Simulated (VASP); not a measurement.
# ScAl3: vacancies and antisites compared, part 5 of 6

Wanted: a map of the native defects of ScAl3, all in one supercell and at one level. The start is a computed cell from the Materials Project.

VASP 6.6.1, plane waves and PAW; the level of theory is named at each step.

So far, formation energy of the neutral defect (eV): step 7 (this defect's formation energies, 31 atoms, defect vacancy …) 2.18.

## Step 8: Relaxing the defect, 31 atoms, defect Al vacancy

This step: PBE; plane waves and PAW (Sc_sv, Al) (VASP 6.6.1).

System of this step: Sc8Al23. The cell holds 31 atoms: 8 Sc and 23 Al. Cell: a = 8.207 Å, b = 8.207 Å, c = 8.207 Å, α = 90.0°, β = 90.0°, γ = 90.0°. It derives from ScAl3. Nearest the centre at fractional (0.250, 0.250, 0.000): Sc1 at 2.90 Å, Al27 at 2.90 Å, Al26 at 2.90 Å, Al25 at 2.90 Å, Al24 at 2.90 Å, Al21 at 2.90 Å, Al20 at 2.90 Å, Al17 at 2.90 Å.

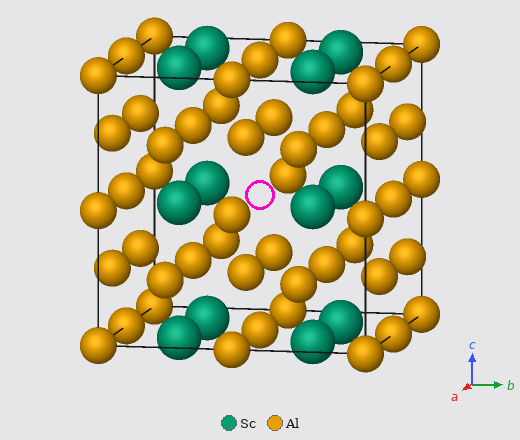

The cell of this step (scandium teal, aluminium orange). A ring marks the centre wherever it is empty. Some periodic images of atoms are drawn too.

Input file INCAR:

```
SYSTEM = Sc8Al23
PREC = Normal
ENCUT = 300
EDIFF = 1E-05
NELM = 120
ISMEAR = 1
SIGMA = 0.2
LREAL = Auto
ALGO = Fast
GGA = PE
NBANDS = 104
LASPH = .TRUE.
LORBIT = 11
LWAVE = .FALSE.
LCHARG = .TRUE.
KPAR = 4
NCORE = 2
IBRION = 2
NSW = 50
ISIF = 2
EDIFFG = -0.03
POTIM = 0.4
MAXMIX = 40
ISYM = 2
```

Input file POSCAR:

```
Sc8Al23
1.0
    8.2070806470      0.0000000000      0.0000000000
    0.0000000000      8.2070806470      0.0000000000
    0.0000000000      0.0000000000      8.2070806470
Sc Al
8 23
Direct
    0.0000000000      0.0000000000      0.0000000000
    0.0000000000      0.0000000000      0.5000000000
    0.0000000000      0.5000000000      0.0000000000
    0.0000000000      0.5000000000      0.5000000000
    0.5000000000      0.0000000000      0.0000000000
    0.5000000000      0.0000000000      0.5000000000
    0.5000000000      0.5000000000      0.0000000000
    0.5000000000      0.5000000000      0.5000000000
    0.2500000000      0.2500000000      0.5000000000
    0.2500000000      0.7500000000      0.0000000000
    0.2500000000      0.7500000000      0.5000000000
    0.7500000000      0.2500000000      0.0000000000
    0.7500000000      0.2500000000      0.5000000000
    0.7500000000      0.7500000000      0.0000000000
    0.7500000000      0.7500000000      0.5000000000
    0.0000000000      0.2500000000      0.2500000000
    0.0000000000      0.2500000000      0.7500000000
    0.0000000000      0.7500000000      0.2500000000
    0.0000000000      0.7500000000      0.7500000000
    0.5000000000      0.2500000000      0.2500000000
    0.5000000000      0.2500000000      0.7500000000
    0.5000000000      0.7500000000      0.2500000000
    0.5000000000      0.7500000000      0.7500000000
    0.2500000000      0.0000000000      0.2500000000
    0.2500000000      0.0000000000      0.7500000000
    0.2500000000      0.5000000000      0.2500000000
    0.2500000000      0.5000000000      0.7500000000
    0.7500000000      0.0000000000      0.2500000000
    0.7500000000      0.0000000000      0.7500000000
    0.7500000000      0.5000000000      0.2500000000
    0.7500000000      0.5000000000      0.7500000000
```

Input file KPOINTS:

```
Automatic mesh
0
Monkhorst-Pack
3 3 3
0 0 0
```

PAW data sets: Sc_sv and Al (PBE family, release 64).

The run is started by

```sh
$ mpirun -np 8 vasp_std
```

The program printed:

```text
[... set-up lines as in an earlier step ...]
 entering main loop
       N       E                     dE             d eps       ncg     rms          rms(c)
DAV:   1     0.135740103638E+04    0.13574E+04   -0.48115E+04  1496   0.891E+02
DAV:   2    -0.250262731713E+02   -0.13824E+04   -0.13489E+04  1616   0.466E+02
DAV:   3    -0.149459490661E+03   -0.12443E+03   -0.11650E+03  2096   0.146E+02
DAV:   4    -0.157593622412E+03   -0.81341E+01   -0.78521E+01  2048   0.350E+01
DAV:   5    -0.157808238807E+03   -0.21462E+00   -0.21198E+00  2032   0.709E+00    0.236E+01
RMM:   6    -0.148793502869E+03    0.90147E+01   -0.29668E+01  1414   0.238E+01    0.715E+00
RMM:   7    -0.149871049666E+03   -0.10775E+01   -0.21628E+01  1527   0.105E+01    0.420E+00
RMM:   8    -0.149379557805E+03    0.49149E+00   -0.10092E+00  1350   0.529E+00    0.416E+00
RMM:   9    -0.149231914432E+03    0.14764E+00   -0.16467E+00  1443   0.331E+00    0.712E-01
RMM:  10    -0.149254194693E+03   -0.22280E-01   -0.32330E-01  1572   0.169E+00    0.958E-01
RMM:  11    -0.149249830530E+03    0.43642E-02   -0.28589E-02  1544   0.553E-01    0.579E-01
RMM:  12    -0.149249792692E+03    0.37838E-04   -0.14398E-01  1495   0.127E+00    0.386E-01
RMM:  13    -0.149242765363E+03    0.70273E-02   -0.12046E-02  1279   0.733E-01    0.216E-01
RMM:  14    -0.149242861823E+03   -0.96460E-04   -0.16485E-02  1376   0.315E-01    0.541E-02
RMM:  15    -0.149243002239E+03   -0.14042E-03   -0.17515E-03  1544   0.160E-01    0.272E-02
RMM:  16    -0.149243058548E+03   -0.56309E-04   -0.62097E-04  1365   0.539E-02    0.177E-02
RMM:  17    -0.149243046386E+03    0.12162E-04   -0.12144E-04  1203   0.632E-02    0.955E-03
RMM:  18    -0.149243052082E+03   -0.56955E-05   -0.61345E-05  1027   0.237E-02
   1 F= -.14924305E+03 E0= -.14925651E+03  d E =-.149243E+03
 curvature:   0.00 expect dE= 0.000E+00 dE for cont linesearch  0.000E+00
 trial: gam= 0.00000 g(F)=  0.148E-01 g(S)=  0.000E+00 ort = 0.000E+00 (trialstep = 0.100E+01)
 search vector abs. value=  0.148E-01
 bond charge predicted
       N       E                     dE             d eps       ncg     rms          rms(c)
DAV:   1    -0.149255043448E+03   -0.11997E-01   -0.29636E-01  1672   0.401E+00    0.105E-01
RMM:   2    -0.149256548961E+03   -0.15055E-02   -0.18380E-02  1648   0.611E-01    0.147E-01
RMM:   3    -0.149256718995E+03   -0.17003E-03   -0.23136E-03  1637   0.166E-01    0.135E-01
RMM:   4    -0.149256758593E+03   -0.39598E-04   -0.56236E-04  1448   0.105E-01    0.716E-02
RMM:   5    -0.149256644420E+03    0.11417E-03   -0.84093E-04  1386   0.139E-01    0.355E-02
RMM:   6    -0.149256728836E+03   -0.84416E-04   -0.70374E-04  1284   0.542E-02    0.469E-02
RMM:   7    -0.149256664755E+03    0.64081E-04   -0.97381E-05  1109   0.469E-02    0.176E-02
RMM:   8    -0.149256677386E+03   -0.12631E-04   -0.42735E-04  1436   0.624E-02    0.192E-02
RMM:   9    -0.149256660330E+03    0.17056E-04   -0.36720E-05   968   0.374E-02    0.709E-03
RMM:  10    -0.149256661514E+03   -0.11841E-05   -0.36907E-05   949   0.168E-02
   2 F= -.14925666E+03 E0= -.14927005E+03  d E =-.136094E-01
[...]
3 F= -.14928006E+03 E0= -.14929294E+03  d E =-.370050E-01
[...]
4 F= -.14928168E+03 E0= -.14929427E+03  d E =-.386255E-01
[...]
5 F= -.14928171E+03 E0= -.14929436E+03  d E =-.386614E-01
[...]
6 F= -.14928434E+03 E0= -.14929692E+03  d E =-.262864E-02
[...]
7 F= -.14928578E+03 E0= -.14929826E+03  d E =-.406241E-02
 curvature:  -2.90 expect dE=-0.142E-02 dE for cont linesearch -0.851E-04
 ZBRENT: interpolating
 opt :   4.6491  next Energy=  -149.285846 (dE=-0.413E-02)
 bond charge predicted
       N       E                     dE             d eps       ncg     rms          rms(c)
DAV:   1    -0.149285711928E+03    0.59020E-04   -0.23966E-02  1632   0.117E+00    0.350E-02
RMM:   2    -0.149285817747E+03   -0.10582E-03   -0.12201E-03  1595   0.147E-01    0.237E-02
RMM:   3    -0.149285824347E+03   -0.65996E-05   -0.11121E-04  1212   0.478E-02    0.169E-02
RMM:   4    -0.149285825924E+03   -0.15766E-05   -0.15594E-05   792   0.310E-02
   8 F= -.14928583E+03 E0= -.14929833E+03  d E =-.411247E-02
 curvature:  -2.41 expect dE=-0.926E-03 dE for cont linesearch -0.791E-06
 trial: gam= 0.17919 g(F)=  0.385E-03 g(S)=  0.000E+00 ort = 0.252E-04 (trialstep = 0.236E+01)
 search vector abs. value=  0.456E-03
 reached required accuracy - stopping structural energy minimisation
```

The job ended after 2.2 min (8 MPI ranks of Intel Xeon Platinum 8488C (Sapphire Rapids), shared host; peak memory 2.1 GiB).

OUTCAR, selected parts (step 8):

```text
   k-points           NKPTS =      6   k-points in BZ     NKDIM =      6   number of bands    NBANDS=    104

   NELECT =     157.0000    total number of electrons

 E-fermi :   6.7297

 k-point     1 :       0.0000    0.0000    0.0000
  band No.  band energies     occupation
    ...
     74       6.3229      2.01430
     75       6.3656      2.02730
     76       6.3656      2.02730
     77       6.6448      1.65193
     78       6.6448      1.65193
     79       7.6811     -0.00000
     80       7.6981     -0.00000
     81       7.8142     -0.00000
     82       7.8730     -0.00000
     83       7.8819     -0.00000
    ...

  Total       -1.6866192     -1.6866192     -0.6497131     -0.0000000      0.0000000      0.0000000
  in kB       -4.8883412     -4.8883412     -1.8830685     -0.0000000      0.0000000      0.0000000
  external PRESSURE =      -3.8865836 kB  Pullay stress =       0.0000000 kB

 POSITION                                       TOTAL-FORCE (eV/Angst)
 -----------------------------------------------------------------------------------
      8.19658      8.19658      0.00000        -0.015190     -0.015190     -0.000000
      0.01018      0.01018      4.10354         0.020769      0.020769     -0.000000
      8.19658      4.11404      0.00000        -0.015190      0.015190     -0.000000
      0.01018      4.09337      4.10354         0.020769     -0.020769     -0.000000
      4.11404      8.19658      0.00000         0.015190     -0.015190     -0.000000
      4.09337      0.01018      4.10354        -0.020769      0.020769     -0.000000
      4.11404      4.11404      0.00000         0.015190      0.015190     -0.000000
      4.09337      4.09337      4.10354        -0.020769     -0.020769     -0.000000
      2.05177      2.05177      4.10354         0.000000     -0.000000     -0.000000
      2.05177      6.15531      0.00000         0.000000     -0.000000     -0.000000
      2.05177      6.15531      4.10354         0.000000     -0.000000     -0.000000
      6.15531      2.05177      0.00000         0.000000     -0.000000     -0.000000
      6.15531      2.05177      4.10354         0.000000     -0.000000     -0.000000
      6.15531      6.15531      0.00000         0.000000     -0.000000     -0.000000
      6.15531      6.15531      4.10354         0.000000     -0.000000     -0.000000
      0.03430      2.05177      2.02106        -0.003496     -0.000000      0.018321
      0.03430      2.05177      6.18603        -0.003496     -0.000000     -0.018321
      0.00212      6.15531      2.05444         0.012209     -0.000000      0.009342
      0.00212      6.15531      6.15264         0.012209     -0.000000     -0.009342
      4.06924      2.05177      2.02106         0.003496     -0.000000      0.018321
      4.06924      2.05177      6.18603         0.003496     -0.000000     -0.018321
      4.10142      6.15531      2.05444        -0.012209     -0.000000      0.009342
      4.10142      6.15531      6.15264        -0.012209     -0.000000     -0.009342
      2.05177      0.03430      2.02106         0.000000     -0.003496      0.018321
[...]
-----------------------------------------------------------------------------------
    total drift:                                0.000000      0.000000      0.000000

  FREE ENERGIE OF THE ION-ELECTRON SYSTEM (eV)
  ---------------------------------------------------
  free  energy   TOTEN  =      -149.2858259236 eV

  energy  without entropy=     -149.3233478154  energy(sigma->0) =     -149.29833322

[... 5 parts as in an earlier step ...]

[... 12 further parts left out ...]
```

The run keeps the 16 symmetry operations of its start, so it cannot find a distortion of lower symmetry.

Relaxation path:

```tsv
step	energy less that of the first step (eV)	largest force (eV/Å)
1	0.0000	0.2080
2	-0.0136	0.1771
3	-0.0370	0.0647
4	-0.0386	0.0525
5	-0.0387	0.0493
6	-0.0413	0.0450
7	-0.0427	0.0355
8	-0.0428	0.0294
```

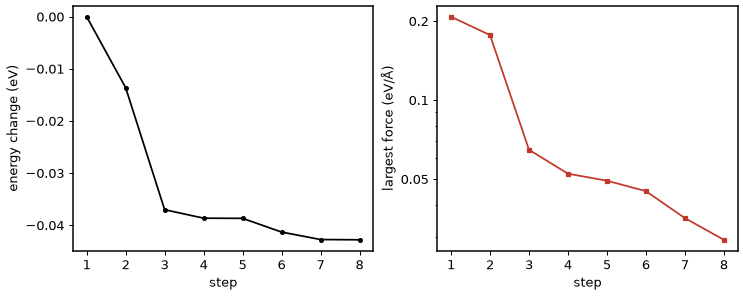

Energy and largest force along the relaxation.

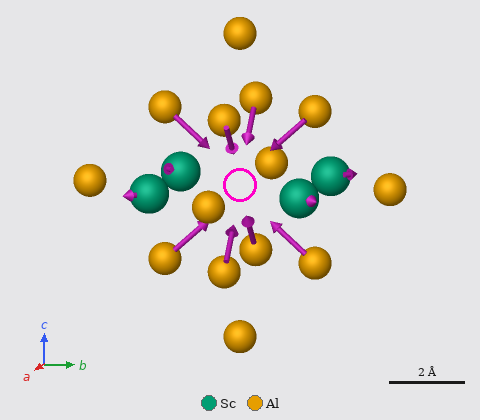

Displacements in the relaxation near the centre, exaggerated; the longest in the cell stands for 0.05 Å. A ring marks the centre wherever it is empty.

The atoms that moved most (Å):

```tsv
atom	dx	dy	dz	length
Al16	0.034	0.000	-0.031	0.046
Al25	0.000	0.034	0.031	0.046
Al24	0.000	0.034	-0.031	0.046
Al17	0.034	0.000	0.031	0.046
Al27	0.000	-0.034	0.031	0.046
Al26	0.000	-0.034	-0.031	0.046
Al21	-0.034	0.000	0.031	0.046
Al20	-0.034	0.000	-0.031	0.046
```

The relaxed structure:

```
Sc Al
1.0
     8.20708    0.00000    0.00000
     0.00000    8.20708    0.00000
     0.00000    0.00000    8.20708
Sc Al
8 23
Cartesian
  -0.0105 -0.0105 0.0000
  0.0102 0.0102 4.1035
  -0.0105 4.1140 0.0000
  0.0102 4.0934 4.1035
  4.1140 -0.0105 0.0000
  4.0934 0.0102 4.1035
  4.1140 4.1140 0.0000
  4.0934 4.0934 4.1035
  2.0518 2.0518 4.1035
  2.0518 6.1553 0.0000
  2.0518 6.1553 4.1035
  6.1553 2.0518 0.0000
  6.1553 2.0518 4.1035
  6.1553 6.1553 0.0000
  6.1553 6.1553 4.1035
  0.0343 2.0518 2.0211
  0.0343 2.0518 6.1860
  0.0021 6.1553 2.0544
  0.0021 6.1553 6.1526
  4.0692 2.0518 2.0211
  4.0692 2.0518 6.1860
  4.1014 6.1553 2.0544
  4.1014 6.1553 6.1526
  2.0518 0.0343 2.0211
  2.0518 0.0343 6.1860
  2.0518 4.0692 2.0211
  2.0518 4.0692 6.1860
  6.1553 0.0021 2.0544
  6.1553 0.0021 6.1526
  6.1553 4.1014 2.0544
  6.1553 4.1014 6.1526
```

This step gave:

| Property | Result |
| --- | --- |
| electronic cycles | 64 |
| electrons | 157 |
| free energy (TOTEN) | -149.2858 eV |
| energy at zero smearing | -149.2983 eV |
| Fermi energy | 6.730 eV |

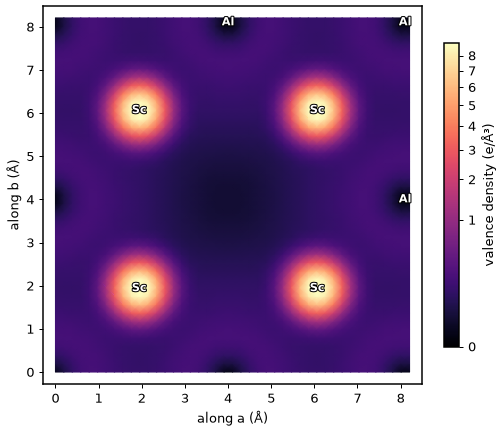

Valence density in the ab plane at fractional z = 0.000, through the centre, with atoms of Sc and Al within 0.45 Å of it. It is the smooth field of the valence electrons, not physical close to the nuclei. The colour scale is stretched toward low values.

The run ended after 8 ionic steps, 0.043 eV below its first step, once the forces on the free atoms met EDIFFG = -0.03.

The 12 first neighbours (Al and Sc) lie 2.90 Å from the site in the perfect crystal and 2.88 Å on average after the relaxation (-0.9 %).

## Step 9: Energies of this defect, 31 atoms, defect vacancy, element Al

This step: point defect, PBE; plane waves and PAW (VASP 6.6.1).

This step runs nothing: it gathers the runs above.

Numbers from this step:

- formation energy of the neutral defect: 1.143 eV

Formation energy:

```tsv
formation energy (eV)	largest move (Å)
1.143	0.04604
```

E_f is E(defect cell) less E(perfect cell), corrected for the atoms exchanged with their references.

References, in eV an atom: Al -3.750 (crystal Fm-3m) and Sc -6.249 (crystal P6_3/mmc). They were run at the supercell's cutoff and functional, without U, and count each element from its own phase.

## Step 10: Relaxing the defect, 32 atoms, defect Sc on the Al site

This step: PBE; plane waves and PAW (Sc_sv, Al) (VASP 6.6.1).

System of this step: Sc9Al23. The cell holds 32 atoms: 9 Sc and 23 Al. Its edges and angles: a = 8.207 Å, b = 8.207 Å, c = 8.207 Å, α = 90.0°, β = 90.0°, γ = 90.0°. It derives from ScAl3. Nearest the centre at fractional (0.250, 0.250, 0.000): Sc9 at 0.00 Å, Sc1 at 2.90 Å, Al18 at 2.90 Å, Al17 at 2.90 Å, Al25 at 2.90 Å, Al26 at 2.90 Å, Al22 at 2.90 Å, Al21 at 2.90 Å.

Edit INCAR of step 8 so:

```diff
@@ -1,2 +1,2 @@
-SYSTEM = Sc8Al23
+SYSTEM = Sc9Al23
 PREC = Normal
@@ -10,3 +10,3 @@
 GGA = PE
-NBANDS = 104
+NBANDS = 112
 LASPH = .TRUE.
```

Edit POSCAR of step 8 so:

```diff
@@ -1,2 +1,2 @@
-Sc8Al23
+Sc9Al23
 1.0
@@ -6,3 +6,3 @@
 Sc Al
-8 23
+9 23
 Direct
@@ -16,2 +16,3 @@
     0.5000000000      0.5000000000      0.5000000000
+    0.2500000000      0.2500000000      0.0000000000
     0.2500000000      0.2500000000      0.5000000000
```

KPOINTS is that of step 8.

The run is started by

```sh
$ mpirun -np 8 vasp_std
```

The program printed:

```text
[... set-up lines as in an earlier step ...]
 entering main loop
       N       E                     dE             d eps       ncg     rms          rms(c)
DAV:   1     0.157776212893E+04    0.15778E+04   -0.52068E+04  1576   0.906E+02
DAV:   2    -0.730511240587E+01   -0.15851E+04   -0.15468E+04  1720   0.483E+02
DAV:   3    -0.154545605932E+03   -0.14724E+03   -0.13878E+03  2264   0.152E+02
DAV:   4    -0.164642033370E+03   -0.10096E+02   -0.97682E+01  2216   0.355E+01
[...]
RMM:  16    -0.156001765212E+03   -0.23806E-05   -0.21069E-04  1369   0.413E-02    0.255E-02
RMM:  17    -0.156001743027E+03    0.22185E-04   -0.14697E-04  1309   0.571E-02    0.177E-02
RMM:  18    -0.156001748461E+03   -0.54347E-05   -0.46374E-05  1074   0.219E-02
   1 F= -.15600175E+03 E0= -.15599987E+03  d E =-.156002E+03
[... from here on, the cycles between the ionic steps are left out ...]
   2 F= -.15606673E+03 E0= -.15606443E+03  d E =-.649770E-01
   3 F= -.15611047E+03 E0= -.15610715E+03  d E =-.108722E+00
   4 F= -.15611047E+03 E0= -.15610710E+03  d E =-.108721E+00
   5 F= -.15611562E+03 E0= -.15611200E+03  d E =-.515115E-02
   6 F= -.15611673E+03 E0= -.15611257E+03  d E =-.626096E-02
   7 F= -.15611784E+03 E0= -.15611389E+03  d E =-.736636E-02
   8 F= -.15611889E+03 E0= -.15611490E+03  d E =-.105888E-02
   9 F= -.15611934E+03 E0= -.15611528E+03  d E =-.150301E-02
[...]
reached required accuracy - stopping structural energy minimisation
```

Run time: 2.6 min. Hardware: 8 MPI ranks; peak memory 2.2 GiB.

Parts of OUTCAR (step 10):

```text
  Total        5.5929754      5.5929754      5.5271650      0.0000000     -0.0000000     -0.0000000
  in kB       16.2101633     16.2101633     16.0194245      0.0000000     -0.0000000     -0.0000000
  external PRESSURE =      16.1465837 kB  Pullay stress =       0.0000000 kB

 POSITION                                       TOTAL-FORCE (eV/Angst)
 -----------------------------------------------------------------------------------
      8.15114      8.15114      0.00000         0.000316      0.000316      0.000000
      8.20032      8.20032      4.10354        -0.006446     -0.006446      0.000000
      8.15114      4.15948      0.00000         0.000316     -0.000316      0.000000
      8.20032      4.11030      4.10354        -0.006446      0.006446      0.000000
      4.15948      8.15114      0.00000        -0.000316      0.000316      0.000000
      4.11030      8.20032      4.10354         0.006446     -0.006446     -0.000000
      4.15948      4.15948      0.00000        -0.000316     -0.000316     -0.000000
      4.11030      4.11030      4.10354         0.006446      0.006446     -0.000000
      2.05177      2.05177      0.00000        -0.000000      0.000000      0.000000
      2.05177      2.05177      4.10354        -0.000000      0.000000      0.000000
      2.05177      6.15531      0.00000        -0.000000      0.000000      0.000000
      2.05177      6.15531      4.10354        -0.000000      0.000000      0.000000
      6.15531      2.05177      0.00000        -0.000000      0.000000      0.000000
      6.15531      2.05177      4.10354        -0.000000      0.000000      0.000000
[...]
-----------------------------------------------------------------------------------
    total drift:                                0.000000     -0.000000      0.000000

  FREE ENERGIE OF THE ION-ELECTRON SYSTEM (eV)
  ---------------------------------------------------
  free  energy   TOTEN  =      -156.1193388453 eV

  energy  without entropy=     -156.1071604948  energy(sigma->0) =     -156.11527940

[... 2 parts as in an earlier step ...]

[... 2 further parts left out ...]
[key lines of the parts left out:]
E-fermi :   7.1246
```

Step by step:

```tsv
step	energy less that of the first step (eV)	largest force (eV/Å)
1	0.0000	0.6890
2	-0.0650	0.4315
3	-0.1087	0.1151
4	-0.1087	0.1164
5	-0.1139	0.0667
6	-0.1150	0.0953
7	-0.1161	0.0666
8	-0.1171	0.0343
9	-0.1176	0.0101
```

The atoms that moved most (Å):

```tsv
atom	dx	dy	dz	length
Sc1	-0.056	-0.056	0.000	0.079
Sc3	-0.056	0.056	0.000	0.079
Sc5	0.056	-0.056	0.000	0.079
Sc7	0.056	0.056	0.000	0.079
Al30	0.000	-0.002	-0.022	0.022
Al29	0.000	-0.002	0.022	0.022
Al24	0.002	0.000	-0.022	0.022
Al23	0.002	0.000	0.022	0.022
```

Final coordinates:

```xyz
32
Lattice="8.2071 0.0000 0.0000 0.0000 8.2071 0.0000 0.0000 0.0000 8.2071" Properties=species:S:1:pos:R:3 pbc="T T T"
Sc   -0.0559   -0.0559    0.0000
Sc   -0.0068   -0.0068    4.1035
Sc   -0.0559    4.1595    0.0000
Sc   -0.0068    4.1103    4.1035
Sc    4.1595   -0.0559    0.0000
Sc    4.1103   -0.0068    4.1035
Sc    4.1595    4.1595    0.0000
Sc    4.1103    4.1103    4.1035
Sc    2.0518    2.0518    0.0000
Al    2.0518    2.0518    4.1035
Al    2.0518    6.1553    0.0000
Al    2.0518    6.1553    4.1035
Al    6.1553    2.0518    0.0000
Al    6.1553    2.0518    4.1035
Al    6.1553    6.1553    0.0000
Al    6.1553    6.1553    4.1035
Al   -0.0069    2.0518    2.0520
Al   -0.0069    2.0518    6.1551
Al   -0.0022    6.1553    2.0740
Al   -0.0022    6.1553    6.1331
Al    4.1104    2.0518    2.0520
Al    4.1104    2.0518    6.1551
Al    4.1057    6.1553    2.0740
Al    4.1057    6.1553    6.1331
Al    2.0518   -0.0069    2.0520
Al    2.0518   -0.0069    6.1551
Al    2.0518    4.1104    2.0520
Al    2.0518    4.1104    6.1551
Al    6.1553   -0.0022    2.0740
Al    6.1553   -0.0022    6.1331
Al    6.1553    4.1057    2.0740
Al    6.1553    4.1057    6.1331
```

The run ended after 9 ionic steps, 0.118 eV below its first step, once the forces on the free atoms met EDIFFG = -0.03.

The 12 first neighbours (Al and Sc) lie 2.90 Å from the site in the perfect crystal and 2.93 Å on average after the relaxation (+1.0 %).

## Step 11: This defect's formation energies, 32 atoms, defect substitution, element Al

This step: point defect, PBE; plane waves and PAW (VASP 6.6.1).

This step runs nothing: it gathers the runs above.

Formation energy:

```tsv
formation energy (eV)	largest move (Å)
0.5743	0.07911
```

E_f is E(defect cell) less E(perfect cell), corrected for the atoms exchanged with their references.

References, in eV an atom: Al -3.750 (crystal Fm-3m) and Sc -6.249 (crystal P6_3/mmc). They were run at the supercell's cutoff and functional, without U, and count each element from its own phase.

(Continued in part 6 of 6.)

[Lines on the potential files, build, host, timing and source positions are cut from VASP's logs without a mark.]

[Logs are printed without paths, hosts, clocks, repeated set-up lines and the standing remarks that a program may print on its own settings, such as how far it seeks lower states.]

[Hosts, paths, dates, database ids (printed as entryN), source tags and the programs' standing remarks are cut or masked in the printed files.]

[Runs that stopped without an error message from VASP are left out.]

[In band tables of VASP the shares of atoms and orbitals are scaled to a sum of 1 inside the atoms' spheres.]
